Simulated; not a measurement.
# YCrSe3: the cost of one run

Method: DFT PBE, scalar-relativistic, plane waves, PAW.

1 further run of the same task is left out (it didn't finish).

### Step 1. The structure to begin with

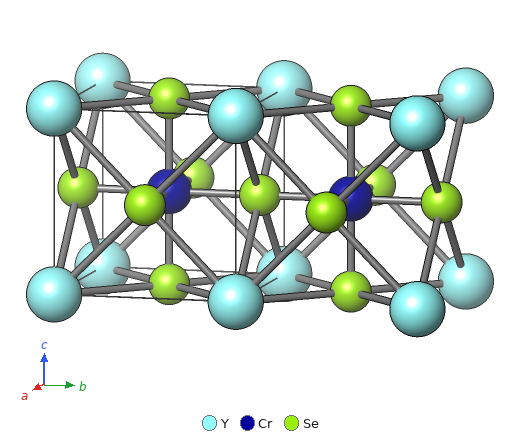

Start, viewed slightly off an axis; yttrium light teal, chromium blue, selenium green. 1×2×1 cells are drawn. Atoms on the faces are drawn again on the opposite ones.

As a file:

```cif
data_structure
_symmetry_space_group_name_H-M 'Pm-3m'
_symmetry_Int_Tables_number 221
_cell_length_a 4.7732
_cell_length_b 4.7732
_cell_length_c 4.7732
_cell_angle_alpha 90.000
_cell_angle_beta 90.000
_cell_angle_gamma 90.000
_cell_volume 108.75
loop_
_atom_site_label
_atom_site_type_symbol
_atom_site_symmetry_multiplicity
_atom_site_Wyckoff_symbol
_atom_site_fract_x
_atom_site_fract_y
_atom_site_fract_z
_atom_site_occupancy
Y1 Y 1 a 0.00000 0.00000 0.00000 1
Cr1 Cr 1 b 0.50000 0.50000 0.50000 1
Se1 Se 3 c 0.00000 0.50000 0.50000 1
```

A structure generator made this guess: species swapped into a database cell of LuRh3C (Pm-3m, No. 221), with Y on the Lu sites, Se on the Rh sites and Cr on the C sites. Lengths come from tabulated atomic sizes and are only a guess.

### Step 2. Probe: one point on a coarse mesh

input.yaml

```yaml
crystal:
  lattice:
    - [4.77315527, 0.0, 0.0]
    - [0.0, 4.77315527, 0.0]
    - [0.0, 0.0, 4.77315527]
  atoms:
    - { symbol: "Y", position: [0.0, 0.0, 0.0] }
    - { symbol: Cr, position: [0.5, 0.5, 0.5], spin: 3.0 }
    - { symbol: Se, position: [0.0, 0.5, 0.5] }
    - { symbol: Se, position: [0.5, 0.5, 0.0] }
    - { symbol: Se, position: [0.5, 0.0, 0.5] }
basis:
  ecutwfc: 420
kpoints:
  mp_grid: { grid: [4, 4, 4] }
hamiltonian:
  xc: pbe
scf:
  occupations: { method: gaussian, width: 0.1 }
  lower_state_search: "off"
output:
  forces: true
  stress: true
  eigenvalues: true
  populations: true
magnetization:
  spin_polarized: true
```

Launch:

```console
> dft run input.yaml --threads 1 --pin off --max-ram 2048MiB --backend cpu --events-out ev --progress --plain --runs-dir out
```

**Question.** How long does this run take on 1 thread of Arm Neoverse V2, shared host, and how much memory does it need?

About 8.3 s, with a peak of 0.42 GiB.
